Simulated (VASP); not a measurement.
# LiH: infrared lines

LiH (space group Fm3̄m, No. 225), a = 3.973 Å. Zone-centre modes computed with PBEsol in VASP (14 × 14 × 14 k-points), at the computed lattice constants. Each line is drawn with a width of 10 cm⁻¹, chosen for the plot; the lines are those of transverse modes, and the longitudinal ones of polar modes lie higher.

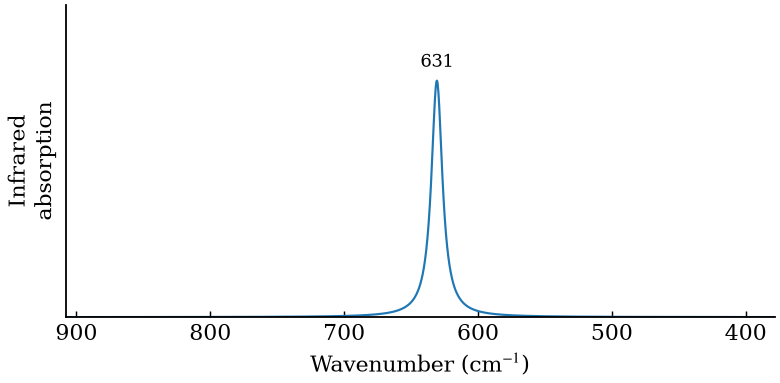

With two atoms in the primitive cell there are 3 optical modes. The two transverse ones lie at 630.7 cm⁻¹; the longitudinal one is lifted by its electric field.

Measured cost: 3.6 min on 2 MPI ranks of AMD EPYC 7R43 (Zen 3), shared host (VASP, DFPT phonons and dielectric response, PBEsol, LiH, 2 atoms, k-mesh 14×14×14, cutoff 650 eV).
